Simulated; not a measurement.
# VBiO4: a trial structure relaxed, part 2 of 4

Where does VBiO4 go from the start given, structure reported for this formula (I4_1/amd, No. 141)?

DFT PBE, scalar-relativistic, plane waves, PAW.

### Step 3. A loose first relaxation

Input file input.yaml:

```yaml
crystal:
  lattice:
    - [-3.6515, 3.6515, 3.292]
    - [3.6515, -3.6515, 3.292]
    - [3.6515, 3.6515, -3.292]
  atoms:
    - { symbol: V, position: [0.5, 0.5, 0.0] }
    - { symbol: V, position: [0.25, 0.75, 0.5] }
    - { symbol: Bi, position: [0.75, 0.25, 0.5] }
    - { symbol: Bi, position: [0.0, 0.0, 0.0] }
    - { symbol: O, position: [0.155, 0.333, 0.822] }
    - { symbol: O, position: [0.083, 0.761, 0.678] }
    - { symbol: O, position: [0.511, 0.333, 0.178] }
    - { symbol: O, position: [0.083, 0.405, 0.322] }
    - { symbol: O, position: [0.595, 0.917, 0.678] }
    - { symbol: O, position: [0.667, 0.845, 0.178] }
    - { symbol: O, position: [0.239, 0.917, 0.322] }
    - { symbol: O, position: [0.667, 0.489, 0.822] }
basis:
  ecutwfc: 420
kpoints:
  mp_grid: { grid: [4, 4, 4] }
hamiltonian:
  xc: pbe
scf:
  occupations: { method: gaussian, width: 0.1 }
  lower_state_search: "off"
output:
  forces: true
  stress: true
  eigenvalues: true
relax:
  adjacent_minimum: "off"
  f_tol: 0.04
  max_steps: 70
  cell: { stress_tol: 0.4 }
```

Started as:

```bash
dft run input.yaml --threads 1 --pin off --max-ram 2560MiB --backend cpu --events-out ev --progress --plain --runs-dir out
```

The program printed:

```text
Warning: RAYON_NUM_THREADS=1 ignored (pool sized by the plan → 1); use --threads N
Engine: dft, aarch64-unknown-linux-gnu
Pseudopotentials: kind: paw
Pseudopotential: V, paw, valence charge 13, recommended cutoff 420 eV (normal), V.paw
Pseudopotential: Bi, paw, valence charge 15, recommended cutoff 420 eV (normal), Bi.paw
Pseudopotential: O, paw, valence charge 6, recommended cutoff 420 eV (normal), O.paw
Functional definition: PBE
  parameter kappa = 0.804
  parameter beta = 0.06672455060314922
  exchange = pbe_x(kappa = kappa, mu = beta*pi^2/3)
  correlation = pbe_c(beta = beta)
Crystal: 12 atoms, lattice volume = 175.575 Å³
Basis set: ecut = 420 eV, 3427 PW (Γ), exchange–correlation on 90×90×90 points (8 copies of the dense FFT grid, shifted against one another)
Bands: 64, of which v1, the nominal top of the filled ones, is band 52 counted from 1 (51 counted from 0)
Symmetry: 16 space group operations
Space group: I41/amd (ITA 141), of the structure as read, at distance tolerance 5.6e-5 Å
k-points: 13 of 64
Non-local potential: V, projectors of the file, l = 0: 3, l = 1: 2, l = 2: 3, l = 3: 1
Non-local potential: Bi, projectors of the file, l = 0: 2, l = 1: 2, l = 2: 2, l = 3: 2
Non-local potential: O, projectors of the file, l = 0: 2, l = 1: 2, l = 2: 1
PAW form: soft (Blöchl's): semilocal exchange-correlation on the pseudo side does not see the compensation charge
PAW one-centre angular grid: V, 590 points (default); XC on 64 Gauss nodes
PAW one-centre angular grid: Bi, 590 points (default); XC on 64 Gauss nodes
PAW one-centre angular grid: O, 110 points (default); XC on 64 Gauss nodes
Initial density: superposition of atomic densities (neutral atoms: chi_scale 0, normalization atom), corrected by the library's trained network
Initial wavefunctions: pseudopotential atomic-orbital guess
Functional: x = pbe(κ = 0.804, μ = 0.2195149727645171), c = pbe(β = 0.06672455060314922)
SCF iter   1: F=—  HF=-35161.273883 eV  |F-HF|=—  |Δ(HF+E_count)|=         —  Δρ=2.59e-3  dr2=9.05e-3  ethr=1.77e-3  ⟨swp⟩=5.9  Hψ=2909  notcnv=0
preconditioner: auto → Resta (q_TF=auto, 2.500 Å⁻¹)  ε∞=4.5  [insulator: Δε(μ)=2.986 eV  Ē_g=14.075 eV  σ=0.100 eV  W_gap=1.00  n_scr=46 (ndim 8)  ℏωp=26.3 eV  f_vac=0.106  D(μ)=0.00/eV (n_scr^D=0)  ε∞_Penn≈4.5]
SCF iter   2: F=—  HF=-35161.278715 eV  |F-HF|=—  |Δ(HF+E_count)|=   4.83e-3  Δρ=2.40e-3  dr2=1.05e-2  ethr=8.70e-6  ⟨swp⟩=2.5  Hψ=1568  notcnv=0
SCF iter   3: F=—  HF=-35161.278006 eV  |F-HF|=—  |Δ(HF+E_count)|=   7.09e-4  Δρ=7.45e-4  dr2=5.50e-4  ethr=8.70e-6  ⟨swp⟩=2.0  Hψ=1027  notcnv=0
SCF iter   4: F=—  HF=-35161.278528 eV  |F-HF|=—  |Δ(HF+E_count)|=   5.22e-4  Δρ=2.17e-4  dr2=4.64e-5  ethr=5.29e-7  ⟨swp⟩=2.3  Hψ=1245  notcnv=0
SCF iter   5: F=—  HF=-35161.278691 eV  |F-HF|=—  |Δ(HF+E_count)|=   1.62e-4  Δρ=4.36e-5  dr2=3.57e-6  ethr=4.46e-8  ⟨swp⟩=2.0  Hψ=1094  notcnv=0
SCF iter   6: F=—  HF=-35161.278698 eV  |F-HF|=—  |Δ(HF+E_count)|=   7.15e-6  Δρ=1.27e-5  dr2=4.09e-7  ethr=3.43e-9  ⟨swp⟩=2.0  Hψ=1177  notcnv=0
SCF iter   7: F=-35161.278698 eV  HF=-35161.278698 eV  |F-HF|=1.36e-8  |Δ(HF+E_count)|=   5.06e-7  Δρ=3.97e-6  dr2=3.65e-8  ethr=9.62e-11  ⟨swp⟩=9.0  Hψ=3507  notcnv=0
SCF 1 converged in 7 iterations: F = -35161.278698 eV  dr2 = 3.65e-8
relax step   1: F+E_penalty+E_count = -35161.27869844 eV  Δ(F+E_penalty+E_count) = +0.000e0 eV  max|allowed force component| = 9.057e-1 eV/Å  Δτ_max = 0.0000 Å  P = +3.041 GPa  Ω = 175.575 Å³  (7 SCF iters, dr2 threshold 1.00e-7 eV, accepted)
Crystal: 12 atoms, lattice volume = 172.985 Å³
Basis set: ecut = 420 eV, 3419 PW (Γ), exchange–correlation on 90×90×90 points (8 copies of the dense FFT grid, shifted against one another)
Initial density: handed on by an earlier stage of this run
Initial wavefunctions: those handed on with the density
iter 1 solved again at ethr=1.33e-5 eV; its pass at ethr=3.10e-3 eV (dr2=1.38e-2 eV) is discarded
SCF iter   1: F=—  HF=-35161.380462 eV  |F-HF|=—  |Δ(HF+E_count)|=         —  Δρ=3.37e-3  dr2=1.40e-2  ethr=1.33e-5  ⟨swp⟩=1.7  Hψ=4556  notcnv=0
preconditioner: auto → Resta (q_TF=auto, 2.506 Å⁻¹)  ε∞=4.6  [insulator: Δε(μ)=2.866 eV  Ē_g=14.035 eV  σ=0.100 eV  W_gap=1.00  n_scr=46 (ndim 8)  ℏωp=26.5 eV  f_vac=0.109  D(μ)=0.00/eV (n_scr^D=0)  ε∞_Penn≈4.6]
SCF iter   2: F=—  HF=-35161.379644 eV  |F-HF|=—  |Δ(HF+E_count)|=   8.18e-4  Δρ=2.16e-3  dr2=5.61e-3  ethr=1.33e-5  ⟨swp⟩=2.1  Hψ=1079  notcnv=0
SCF iter   3: F=—  HF=-35161.379971 eV  |F-HF|=—  |Δ(HF+E_count)|=   3.26e-4  Δρ=1.99e-3  dr2=7.77e-3  ethr=5.40e-6  ⟨swp⟩=2.1  Hψ=1467  notcnv=0
SCF iter   4: F=—  HF=-35161.379170 eV  |F-HF|=—  |Δ(HF+E_count)|=   8.00e-4  Δρ=2.58e-4  dr2=1.15e-4  ethr=5.40e-6  ⟨swp⟩=2.2  Hψ=1013  notcnv=0
SCF iter   5: F=—  HF=-35161.379311 eV  |F-HF|=—  |Δ(HF+E_count)|=   1.41e-4  Δρ=9.79e-5  dr2=1.39e-5  ethr=1.10e-7  ⟨swp⟩=2.4  Hψ=1250  notcnv=0
SCF iter   6: F=-35161.379319 eV  HF=-35161.379318 eV  |F-HF|=8.53e-7  |Δ(HF+E_count)|=   6.78e-6  Δρ=2.24e-5  dr2=8.27e-7  ethr=1.15e-9  ⟨swp⟩=5.2  Hψ=3938  notcnv=0
SCF 2 converged in 6 iterations: F = -35161.379319 eV  dr2 = 8.27e-7
relax step   2: F+E_penalty+E_count = -35161.37931890 eV  Δ(F+E_penalty+E_count) = -1.006e-1 eV  max|allowed force component| = 9.528e-2 eV/Å  Δτ_max = 0.0297 Å  P = +3.449 GPa  Ω = 172.985 Å³  energy of the carried Pulay correction = +9.089e-3 eV  (6 SCF iters, dr2 threshold 1.20e-6 eV, accepted)
Crystal: 12 atoms, lattice volume = 176.374 Å³
Basis set: ecut = 420 eV, 3483 PW (Γ), exchange–correlation on 90×90×90 points (8 copies of the dense FFT grid, shifted against one another)
iter 1 solved again at ethr=8.22e-6 eV; its pass at ethr=3.10e-3 eV (dr2=8.55e-3 eV) is discarded
SCF iter   1: F=—  HF=-35161.418646 eV  |F-HF|=—  |Δ(HF+E_count)|=         —  Δρ=2.29e-3  dr2=8.58e-3  ethr=8.22e-6  ⟨swp⟩=1.2  Hψ=4272  notcnv=0
preconditioner: auto → Resta (q_TF=auto, 2.498 Å⁻¹)  ε∞=4.5  [insulator: Δε(μ)=2.890 eV  Ē_g=13.927 eV  σ=0.100 eV  W_gap=1.00  n_scr=46 (ndim 8)  ℏωp=26.2 eV  f_vac=0.116  D(μ)=0.00/eV (n_scr^D=0)  ε∞_Penn≈4.5]
SCF iter   2: F=—  HF=-35161.416444 eV  |F-HF|=—  |Δ(HF+E_count)|=   2.20e-3  Δρ=8.96e-4  dr2=1.62e-3  ethr=8.22e-6  ⟨swp⟩=2.0  Hψ=1139  notcnv=0
SCF iter   3: F=—  HF=-35161.416119 eV  |F-HF|=—  |Δ(HF+E_count)|=   3.25e-4  Δρ=3.61e-4  dr2=3.36e-4  ethr=1.56e-6  ⟨swp⟩=2.5  Hψ=1387  notcnv=0
SCF iter   4: F=—  HF=-35161.416328 eV  |F-HF|=—  |Δ(HF+E_count)|=   2.09e-4  Δρ=4.43e-4  dr2=4.08e-4  ethr=3.23e-7  ⟨swp⟩=2.0  Hψ=1274  notcnv=0
SCF iter   5: F=—  HF=-35161.416293 eV  |F-HF|=—  |Δ(HF+E_count)|=   3.56e-5  Δρ=1.80e-4  dr2=7.15e-5  ethr=3.23e-7  ⟨swp⟩=2.1  Hψ=1061  notcnv=0
SCF iter   6: F=—  HF=-35161.416293 eV  |F-HF|=—  |Δ(HF+E_count)|=   6.91e-7  Δρ=4.20e-5  dr2=3.87e-6  ethr=6.88e-8  ⟨swp⟩=1.0  Hψ=832  notcnv=0
SCF iter   7: F=-35161.416295 eV  HF=-35161.416295 eV  |F-HF|=1.13e-7  |Δ(HF+E_count)|=   2.07e-6  Δρ=5.10e-6  dr2=5.98e-8  ethr=1.15e-9  ⟨swp⟩=6.4  Hψ=3202  notcnv=0
SCF 3 converged in 7 iterations: F = -35161.416295 eV  dr2 = 5.98e-8
relax step   3: F+E_penalty+E_count = -35161.41629546 eV  Δ(F+E_penalty+E_count) = -3.698e-2 eV  max|allowed force component| = 1.018e-1 eV/Å  Δτ_max = 0.0088 Å  P = +0.717 GPa  Ω = 176.374 Å³  energy of the carried Pulay correction = -2.779e-3 eV  (7 SCF iters, dr2 threshold 1.20e-6 eV, accepted)
Crystal: 12 atoms, lattice volume = 177.023 Å³
iter 1 solved again at ethr=7.45e-7 eV; its pass at ethr=3.10e-3 eV (dr2=7.75e-4 eV) is discarded
SCF iter   1: F=—  HF=-35161.416353 eV  |F-HF|=—  |Δ(HF+E_count)|=         —  Δρ=5.79e-4  dr2=6.93e-4  ethr=7.45e-7  ⟨swp⟩=2.3  Hψ=3588  notcnv=0
preconditioner: auto → Resta (q_TF=auto, 2.497 Å⁻¹)  ε∞=4.5  [insulator: Δε(μ)=2.877 eV  Ē_g=13.900 eV  σ=0.100 eV  W_gap=1.00  n_scr=46 (ndim 8)  ℏωp=26.2 eV  f_vac=0.115  D(μ)=0.00/eV (n_scr^D=0)  ε∞_Penn≈4.5]
SCF iter   2: F=—  HF=-35161.416177 eV  |F-HF|=—  |Δ(HF+E_count)|=   1.76e-4  Δρ=2.23e-4  dr2=8.74e-5  ethr=6.67e-7  ⟨swp⟩=2.0  Hψ=1142  notcnv=0
SCF iter   3: F=—  HF=-35161.416175 eV  |F-HF|=—  |Δ(HF+E_count)|=   1.65e-6  Δρ=2.28e-4  dr2=1.24e-4  ethr=8.40e-8  ⟨swp⟩=2.1  Hψ=1463  notcnv=0
SCF iter   4: F=—  HF=-35161.416163 eV  |F-HF|=—  |Δ(HF+E_count)|=   1.20e-5  Δρ=8.67e-5  dr2=1.68e-5  ethr=8.40e-8  ⟨swp⟩=2.1  Hψ=1041  notcnv=0
SCF iter   5: F=—  HF=-35161.416163 eV  |F-HF|=—  |Δ(HF+E_count)|=   2.51e-7  Δρ=2.54e-5  dr2=1.91e-6  ethr=1.62e-8  ⟨swp⟩=2.2  Hψ=1413  notcnv=0
SCF iter   6: F=-35161.416164 eV  HF=-35161.416164 eV  |F-HF|=8.29e-8  |Δ(HF+E_count)|=   8.44e-7  Δρ=4.41e-6  dr2=5.01e-8  ethr=1.15e-9  ⟨swp⟩=5.2  Hψ=2997  notcnv=0
SCF 4 converged in 6 iterations: F = -35161.416164 eV  dr2 = 5.01e-8
relax step   4: F+E_penalty+E_count = -35161.41616427 eV  Δ(F+E_penalty+E_count) = +1.312e-4 eV  max|allowed force component| = 2.185e-2 eV/Å  Δτ_max = 0.0014 Å  P = +0.045 GPa  Ω = 177.023 Å³  energy of the carried Pulay correction = -5.025e-3 eV  (6 SCF iters, dr2 threshold 1.20e-6 eV, accepted)
Initial wavefunctions: pseudopotential atomic-orbital guess (no wavefunctions were taken with the density)
iter 1 solved again at ethr=1.52e-7 eV; its pass at ethr=3.10e-3 eV (dr2=1.58e-4 eV) is discarded
SCF iter   1: F=—  HF=-35161.423908 eV  |F-HF|=—  |Δ(HF+E_count)|=         —  Δρ=2.31e-4  dr2=8.20e-6  ethr=1.52e-7  ⟨swp⟩=4.2  Hψ=5370  notcnv=0
preconditioner: auto → Resta (q_TF=auto, 2.497 Å⁻¹)  ε∞=4.5  [insulator: Δε(μ)=2.874 eV  Ē_g=13.898 eV  σ=0.100 eV  W_gap=1.00  n_scr=46 (ndim 8)  ℏωp=26.2 eV  f_vac=0.114  D(μ)=0.00/eV (n_scr^D=0)  ε∞_Penn≈4.5]
SCF iter   2: F=—  HF=-35161.424867 eV  |F-HF|=—  |Δ(HF+E_count)|=   9.59e-4  Δρ=1.19e-4  dr2=3.86e-6  ethr=7.89e-9  ⟨swp⟩=2.0  Hψ=1266  notcnv=0
SCF iter   3: F=—  HF=-35161.425098 eV  |F-HF|=—  |Δ(HF+E_count)|=   2.30e-4  Δρ=6.88e-5  dr2=5.11e-6  ethr=3.71e-9  ⟨swp⟩=2.1  Hψ=1184  notcnv=0
SCF iter   4: F=—  HF=-35161.425143 eV  |F-HF|=—  |Δ(HF+E_count)|=   4.52e-5  Δρ=1.10e-5  dr2=4.85e-8  ethr=3.71e-9  ⟨swp⟩=2.2  Hψ=1102  notcnv=0
SCF iter   5: F=-35161.425144 eV  HF=-35161.425144 eV  |F-HF|=1.24e-8  |Δ(HF+E_count)|=   1.50e-6  Δρ=1.86e-6  dr2=3.20e-9  ethr=7.38e-12  ⟨swp⟩=3.0  Hψ=3358  notcnv=0
SCF 5 converged in 5 iterations: F = -35161.425144 eV  dr2 = 3.20e-9
relax step   5: F+E_penalty+E_count = -35161.42514428 eV  Δ(F+E_penalty+E_count) = -8.980e-3 eV  max|allowed force component| = 2.184e-2 eV/Å  Δτ_max = 0.0000 Å  P = +0.123 GPa  Ω = 177.023 Å³  stress off target by 1.91e-1 GPa  SCF on the basis re-selected at this cell (its energy is not comparable with the rows above)  (5 SCF iters)
basis re-selected at this cell: Δ(F+E_penalty+E_count) = -8.980e-3 eV, ΔP = +0.078 GPa vs the last step (what re-selecting the basis moved, of the pressure what is left beyond the Pulay correction that the steps carried, after the strain that the cell walked since its last selection, with what the two solves' SCF thresholds leave and, on support functions, any second-order correction that the steps lacked; it is no measure of the basis error at this ecutwfc). This SCF's stress stands 1.91e-1 GPa from its target on what of the cell is left free (relax.cell.stress_tol is 4.00e-1 GPa) and its largest allowed force component is 2.18e-2 eV/Å (relax.f_tol is 4.00e-2 eV/Å): within both
SCF converged after 5 iterations
Free energy (F): -35161.425144 eV
Harris-Foulkes:  -35161.425144 eV  (|F-HF|=1.24e-8)
Internal energy: -35161.425144 eV  (E = F + TS)
E sigma→0 (E₀):  -35161.425144 eV
Fermi energy:    7.564836 eV
--- Per-component energies (eV) ---
  E_band       = -895.917642
  E_kinetic    = 2666.069482
  E_local      = -9287.621766  (includes V_loc(G=0)·N_el)
  E_nonlocal   = 1412.316160
  E_hartree    = 3463.604094
  E_xc         = -1153.837663
  E_vxc        = -1371.157599  (∫ρ·V_xc dr)
  E_paw        = -24808.068074  (= ΣΔE_a)
  E_vpaw       = -1242.753430  (= ΣTr[D̂ρ^β])
  E_aug_tail   = 0.019038  (compensation charges beyond the density's cutoff)
  E_ewald      = -7453.906416
  E_smearing   = -0.000000  (= −TS)
  E_closure    = -0.000000  (closes the sum)
  Σ components = -35161.425144   (vs F -35161.425144, Δ=0.00e0)
--- Forces (eV/Å), atoms counted from 1 ---
  atom   1  V      0.00000000     0.00000000     0.00000000
  atom   2  V      0.00000000     0.00000000     0.00000000
  atom   3  Bi     0.00000000     0.00000000     0.00000000
  atom   4  Bi     0.00000000     0.00000000     0.00000000
  atom   5  O      0.00000000    -0.02183602    -0.00273159
  atom   6  O      0.02183602    -0.00000000    -0.00273159
  atom   7  O      0.00000000     0.02183602    -0.00273159
  atom   8  O     -0.02183602    -0.00000000    -0.00273159
  atom   9  O      0.00000000     0.02183602     0.00273159
  atom  10  O      0.02183602     0.00000000     0.00273159
  atom  11  O     -0.00000000    -0.02183602     0.00273159
  atom  12  O     -0.02183602    -0.00000000     0.00273159
  max |Σ_I F_I| component: 1.21e-17 eV/Å
--- Stress (GPa, compression-positive) ---
        0.190697       0.000000       0.000000
        0.000000       0.190697       0.000000
        0.000000       0.000000      -0.012767
  P = ⅓ Tr σ = 0.1229 GPa (1.229 kbar)
--- Band table (eV; the first three rows and the last of 13) ---
  k-point 0: bands = ["-57.5374", "-57.5371", "-31.5803", "-31.5803", "-31.4360", "-31.4360", "-31.4330", "-31.4330", "-15.4986", "-15.4939", "-15.4391", "-15.4361", "-15.4361", "-15.4215", "-15.4203", "-15.4203", "-15.4058", "-15.3911", "-11.1524", "-10.0783", "-10.0783", "-9.9939", "-9.9499", "-9.7915", "-9.7915", "-9.7126", "-3.4045", "-2.1338", "1.6476", "2.0190", "2.0190", "2.8663", "2.8663", "3.0035", "3.2149", "3.4224", "3.5074", "3.5973", "3.5973", "4.0174", "4.0174", "4.1413", "4.2528", "4.4747", "4.9575", "4.9820", "5.4316", "5.4316", "5.5637", "5.7024", "5.7024", "5.9427", "9.3802", "9.8971", "9.9337", "10.0401", "10.2868", "10.6700", "10.6700", "10.8965", "11.1835", "11.1835", "11.2148", "12.3724"]
  k-point 1: bands = ["-57.5374", "-57.5372", "-31.5803", "-31.5803", "-31.4355", "-31.4355", "-31.4334", "-31.4334", "-15.4960", "-15.4908", "-15.4599", "-15.4521", "-15.4249", "-15.4212", "-15.4180", "-15.4034", "-15.4032", "-15.3931", "-11.0280", "-10.3169", "-10.0626", "-9.9055", "-9.8912", "-9.8661", "-9.8071", "-9.7171", "-3.1754", "-2.2692", "1.8328", "1.9685", "2.1414", "2.4571", "2.8893", "2.8930", "3.2050", "3.2333", "3.2760", "3.5245", "4.0299", "4.1181", "4.1756", "4.3534", "4.3957", "4.4896", "4.7068", "4.9276", "5.2572", "5.4974", "5.5728", "5.5942", "5.8074", "5.8215", "9.4052", "9.7338", "9.9019", "9.9580", "10.1010", "10.5829", "11.0744", "11.2307", "11.3009", "11.3843", "11.4837", "12.2123"]
  k-point 2: bands = ["-57.5373", "-57.5373", "-31.5803", "-31.5803", "-31.4345", "-31.4345", "-31.4345", "-31.4345", "-15.4810", "-15.4810", "-15.4795", "-15.4795", "-15.4157", "-15.4157", "-15.4069", "-15.4069", "-15.3980", "-15.3980", "-10.7025", "-10.7025", "-9.9856", "-9.9856", "-9.8465", "-9.8465", "-9.7852", "-9.7852", "-2.6765", "-2.6765", "2.0479", "2.0479", "2.3069", "2.3069", "2.4871", "2.4871", "3.3964", "3.3964", "3.5247", "3.5247", "3.7049", "3.7049", "4.4454", "4.4454", "4.7494", "4.7494", "4.7912", "4.7912", "5.1577", "5.1577", "5.6263", "5.6263", "5.7407", "5.7407", "9.5288", "9.5288", "9.8316", "9.8316", "10.3131", "10.3131", "11.4445", "11.4445", "11.5471", "11.5471", "12.1903", "12.1903"]
  k-point 12: bands = ["-57.5372", "-57.5372", "-31.5803", "-31.5803", "-31.4364", "-31.4364", "-31.4326", "-31.4326", "-15.4813", "-15.4813", "-15.4495", "-15.4495", "-15.4353", "-15.4353", "-15.4205", "-15.4205", "-15.3983", "-15.3983", "-10.4809", "-10.4809", "-10.1164", "-10.1164", "-9.9909", "-9.9909", "-9.7593", "-9.7593", "-2.6292", "-2.6292", "1.6965", "1.6965", "2.4013", "2.4013", "2.8432", "2.8432", "3.0571", "3.0571", "3.8748", "3.8748", "3.9776", "3.9776", "4.1426", "4.1426", "4.6676", "4.6676", "5.2381", "5.2381", "5.3289", "5.3289", "5.4437", "5.4437", "5.5135", "5.5135", "9.7372", "9.7372", "9.8268", "9.8268", "9.8968", "9.8968", "10.4743", "10.4743", "10.6853", "10.6853", "12.6236", "12.6236"]
--- Relaxed structure (4 steps of the walk, 4 accepted, 1 SCFs on fresh bases) ---
  F+E_penalty+E_count = -35161.42514428 eV   max|allowed force component| = 2.184e-2 eV/Å   (the final SCF, on the basis selected at the relaxed cell)
  cell:  # Å, volume = 177.0232 Å³
    - [-3.6968253735248693, 3.6968253735248693, 3.238264527359013]
    - [3.6968253735248693, -3.6968253735248693, 3.238264527359013]
    - [3.6968253735248693, 3.6968253735248693, -3.238264527359013]
  atoms:
    - { symbol: V, position: [0.49999999999999994, 0.49999999999999994, -1.2619085945675477e-19] }
    - { symbol: V, position: [0.25, 0.7499999999999999, 0.49999999999999994] }
    - { symbol: Bi, position: [0.7499999999999999, 0.25, 0.49999999999999994] }
    - { symbol: Bi, position: [-1.7105689165675395e-19, -2.1312051147567125e-19, -1.261908594567534e-19] }
    - { symbol: O, position: [0.15054255817110992, 0.3307967398610806, 0.8197458183100292] }
    - { symbol: O, position: [0.0807967398610805, 0.7610509215510509, 0.6802541816899704] }
    - { symbol: O, position: [0.5110509215510511, 0.33079673986108055, 0.18025418168997057] }
    - { symbol: O, position: [0.08079673986108057, 0.40054255817110995, 0.31974581831002935] }
    - { symbol: O, position: [0.5994574418288898, 0.9192032601389193, 0.6802541816899705] }
    - { symbol: O, position: [0.6692032601389194, 0.8494574418288899, 0.18025418168997057] }
    - { symbol: O, position: [0.23894907844894872, 0.9192032601389193, 0.31974581831002935] }
    - { symbol: O, position: [0.6692032601389193, 0.48894907844894864, 0.8197458183100292] }
```

Wall time 48 s (1 thread of Arm Neoverse V2, shared host); peak memory 0.5 GiB.

Relaxation path:

```
step  E - E(step 1) (eV/cell)  largest force component (eV/Å)  pressure (GPa)  volume (Å³)
   1                   0.0000                          0.9057            3.04       175.57
   2                  -0.1006                          0.0953            3.45       172.99
   3                  -0.1376                          0.1018            0.72       176.37
   4                  -0.1375                          0.0218            0.04       177.02
   5                  -0.1464                          0.0218            0.12       177.02
```

Step 1 is the start. Step 5 repeats the geometry before it on a plane-wave basis chosen anew for that cell, so its energy need not be comparable with the rows above.

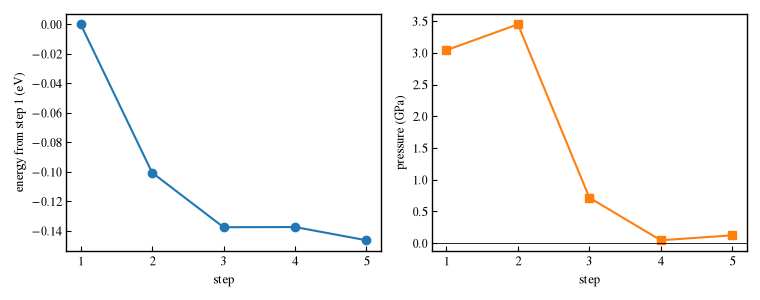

Energy and pressure along the relaxation.

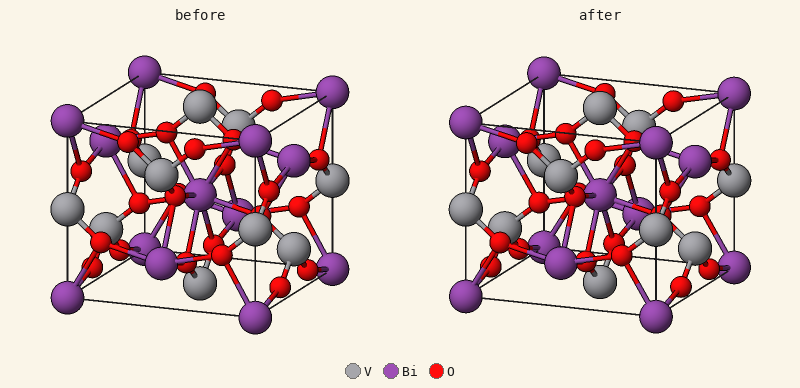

The structure before (left) and after (right) the relaxation, drawn at the same scale. The change is too small to see at this scale.

Lengths and angles in the start's conventional setting:

|  | before | after | change |
| --- | --- | --- | --- |
| a (Å) | 7.303 | 7.394 | +1.2 % |
| b (Å) | 7.303 | 7.394 | +1.2 % |
| c (Å) | 6.584 | 6.477 | -1.6 % |
| volume (Å³/atom) | 14.63 | 14.75 | +0.8 % |
| shortest distance (Å) | 1.703 | 1.725 | +1.3 % |
| space group (0.01 Å) | I4_1/amd | I4_1/amd | same |

Forces and stress were held to the start's 16 operations: a distortion of lower symmetry was not tested.

[end of part 2 of 4]
